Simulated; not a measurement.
# Screening in CdMoO4 (I4_1/a), part 2 of 2

How strongly does CdMoO4 (I4_1/a) screen? Routes: perturbation theory, a sum over states and the RPA step of G0W0.

Linear response on LDA, plane waves, PAW. Known limits of the many-body steps: not at the basis limit; d shell near the gap, gap tends to lie low; no spin-orbit coupling.

So far. Step 2 (Response to a homogeneous field): One over ε∞ averages 0.20, somewhat under the quarter of exact exchange in PBE0. Step 3 (Independent-particle spectrum): The sum gives ε∞ = 6.26 and 5.83 without local fields.

**3. Independent-particle spectrum (continued)**

Level of this step: independent-particle optics on LDA, plane waves, PAW.

Independent particles, no local fields, Gaussian width 0.2 eV. The ε₁ by photon energy:

| photon energy (eV) | xx=yy | zz |
| --- | --- | --- |
| 0 | 6.19 | 5.76 |
| 1 | 6.36 | 5.91 |
| 2 | 7.07 | 6.47 |
| 3 | 8.84 | 8.09 |
| 4 | 10.9 | 9.04 |
| 5 | 3.37 | 2.46 |
| 6 | 6.39 | 5.64 |
| 7 | 2.93 | 4.07 |
| 8 | -1.49 | -0.361 |
| 9 | -1.29 | -0.637 |
| 10 | -0.193 | -0.390 |
| 11 | 0.197 | -0.339 |
| 12 | 0.583 | 0.462 |
| 13 | 0.608 | 0.549 |
| 14 | 0.831 | 0.462 |
| 15 | 0.718 | 0.766 |
| 16 | 0.368 | 0.915 |
| 17 | 0.645 | 0.865 |
| 18 | 0.663 | 0.965 |
| 19 | 0.781 | 0.509 |
| 20 | 0.307 | 0.0527 |
| 21 | 0.407 | 0.635 |
| 22 | 0.356 | 0.398 |
| 23 | 0.471 | 0.529 |
| 24 | 0.484 | 0.575 |
| 25 | 0.529 | 0.555 |

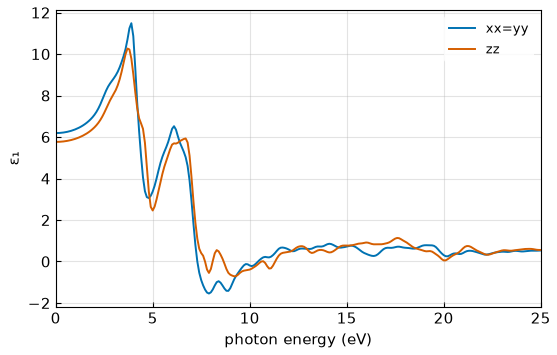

ε₁ against photon energy.

**4. RPA screening from the G0W0 run**

G0W0 replaces the xc potential by the self-energy, built once from these orbitals. Only a window of levels is corrected, while the sums run over the empty bands that the input names.

This step: G0W0 on LDA, plane waves, PAW.

Contents of input.yaml:

```yaml
crystal:
  lattice:
    - [-2.578, 2.578, 5.598]
    - [2.578, -2.578, 5.598]
    - [2.578, 2.578, -5.598]
  atoms:
    - { symbol: Cd, position: [0.75, 0.25, 0.5] }
    - { symbol: Cd, position: [0.0, 0.0, 0.0] }
    - { symbol: Mo, position: [0.25, 0.75, 0.5] }
    - { symbol: Mo, position: [0.5, 0.5, 0.0] }
    - { symbol: O, position: [0.0069584136, 0.907320453, 0.5872757431] }
    - { symbol: O, position: [0.657320453, 0.57004471, 0.4003620394] }
    - { symbol: O, position: [0.32004471, 0.4196826705, 0.4127242569] }
    - { symbol: O, position: [0.1696826705, 0.2569584136, 0.5996379606] }
    - { symbol: O, position: [0.7430415864, 0.342679547, 0.9127242569] }
    - { symbol: O, position: [0.092679547, 0.67995529, 0.0996379606] }
    - { symbol: O, position: [0.42995529, 0.8303173295, 0.0872757431] }
    - { symbol: O, position: [0.5803173295, 0.9930415864, 0.9003620394] }
kpoints:
  mp_grid: { grid: [4, 4, 4] }
hamiltonian:
  xc: lda
scf:
  occupations: { method: fixed }
gw:
  n_empty_bands: 816
  ecut_chi: 180.0
  qp_bands: [v4, c4]
  qp_kpoints: band_edges
  screening: { model: contour_deformation }
```

Started as:

```bash
dft run input.yaml --threads 3 --pin off --max-ram 92160MiB --backend cuda --events-out ev --progress --plain --runs-dir out --devices 1 --max-vram 13GiB
```

Numbers of over 12 decimals in the logs are rounded to 6 here.

Log:

```text
GPUs: using 1 of 1 available (devices: 1).
[...]
GPU FFT provider: cuFFT
GPU libraries: cuBLAS 13.8.2, cuFFT 12.4.0, cuSOLVER 12.3.4
Crystal: 12 atoms, lattice volume = 148.819 Å³
Basis set: ecut = 420 eV, 2899 PW (Γ)
Bands: 70, of which v1, the nominal top of the filled ones, is band 58 counted from 1 (57 counted from 0)
Symmetry: 8 space group operations
[...]
k-points: 14 of 64
[...]
0    62     12.5476   -16.9678    -4.4824   -22.6786  0.7508    13.8024    13.7761  root
[...]
13    59     11.0668   -13.9348    -4.6102   -19.6620  0.7858    12.1989    12.1838  root
    13    60     11.0668   -13.9348    -4.6102   -19.6620  0.7858    12.1989    12.1838  root
    13    61     12.5044   -16.9812    -4.5678   -22.7800  0.7493    13.7626    13.7354  root
    13    62     12.5044   -16.9812    -4.5678   -22.7800  0.7493    13.7626    13.7354  root
[key lines of the parts left out:]
SCF converged after 8 iterations
Free energy (F): -30364.062312 eV
Fermi energy:    8.505778 eV
```

Wall time 3.2 min (1 × NVIDIA H100 80GB HBM3 (shared by 6 runs) with 3 threads of AMD EPYC 7R13 (Zen 3), shared host); peak memory 3.5 GiB; 5.3 min of CPU time.

Numbers from this step:

```yaml
bands_summed: 874
rpa_eps_infinity_on_this_mesh_eigenvalues: 4.823, 4.974, 4.974
plane_waves_in_the_screening_matrix: 833
g0w0_gap_on_the_mesh: 3.882 eV
k_of_the_valence_top: 0, 0, 0
k_of_the_conduction_bottom: 0.25, 0.25, -0.25
starting_gap_on_the_mesh: 2.298 eV
least_direct_g0w0_gap_on_the_computed_points: 3.931 eV
```

The gap on the mesh goes from 2.30 eV to 3.88 eV, a correction of +1.58 eV. Between the two edge states, bare exchange in place of the xc potential would open the gap by 10.47 eV, and correlation takes back 8.88 eV.

Mean over the mesh in bins of 0.25 1/Å. Table of static inverse dielectric function, diagonal by length of q+G:

| length of q+G (Å⁻¹) | static inverse dielectric function, diagonal |
| --- | --- |
| 0.32 | 0.221 |
| 0.75 | 0.290 |
| 1.02 | 0.347 |
| 1.51 | 0.475 |
| 1.75 | 0.538 |
| 2.24 | 0.649 |
| 2.50 | 0.697 |
| 3.00 | 0.773 |
| 3.26 | 0.803 |
| 3.76 | 0.849 |
| 4.00 | 0.867 |
| 4.50 | 0.897 |
| 4.75 | 0.909 |
| 5.25 | 0.931 |
| 5.50 | 0.940 |
| 6.00 | 0.955 |
| 6.25 | 0.962 |
| 6.75 | 0.972 |

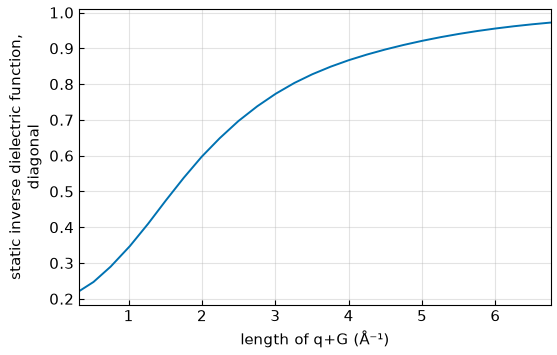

Static inverse dielectric function, diagonal against length of q+G.

**5. The values together**

Times are wall times on 1 × NVIDIA H100 80GB HBM3 (shared by 6 runs) with 3 threads of AMD EPYC 7R13 (Zen 3), shared host, good to a factor of about two.

| method | mesh | ε∞, low | middle | high | mean | time |
| --- | --- | --- | --- | --- | --- | --- |
| perturbation theory (local fields and xc kernel) | 6×6×6 (response on 216 points) | 4.96 | 5.11 | 5.11 | 5.06 | 2.3 min |
| sum over states (no local fields) | 6×6×6 | 5.83 | 6.26 | 6.26 | 6.12 | 95 s |
| RPA with local fields, on the GW mesh | 4×4×4 | 4.82 | 4.97 | 4.97 | 4.92 | 3.2 min |

**6. Outcome**

```json
{
  "perturbation theory (local fields and xc kernel)": "4.96, 5.11, 5.11",
  "sum over states (no local fields)": "5.83, 6.26, 6.26",
  "RPA with local fields, on the GW mesh": "4.82, 4.97, 4.97"
}
```

In words: Mean Born effective charge: Cd1 3.05, Mo3 5.05, O5 -2.02 e. The most distinct maxima of the ε₂ (xx=yy) lie at 4.2 and 7.1 eV, the highest at 7.1 eV. Distinct peaks of the loss function (xx=yy) stand at 16.7 and 22.4 eV; the one at 22.4 eV is strongest. The sum without local fields gives 6.12 in the mean against 5.06 by perturbation theory; local fields lower ε∞ and the xc kernel gives part of it back, though the sum also carries the error of its own mesh. The RPA values on the 4×4×4 mesh average 0.97 times those of perturbation theory (means 4.92 and 5.06). Without the xc kernel RPA should lie a little lower, and the mean does, by little. LDA usually puts the gap too low, which tends to raise ε∞. Ions are clamped, so the lattice part of the static constant is not in these numbers.

[Paths, hosts, dates, memory and timing lines, banners, echoed tables and standing remarks are left out of the program output.]

[Logs are printed without paths, hosts, clocks, repeated set-up lines and the standing remarks that a program may print on its own settings, such as how far it seeks lower states.]

[Runs of the session that timed out or met a known fault of the program may be left out.]

[Cells called generated may have been cut or substituted from an entry of the Crystallography Open Database or the Materials Project.]

[Hosts, paths, dates, database ids (printed as entryN), source tags and the programs' standing remarks are cut or masked in the printed files.]
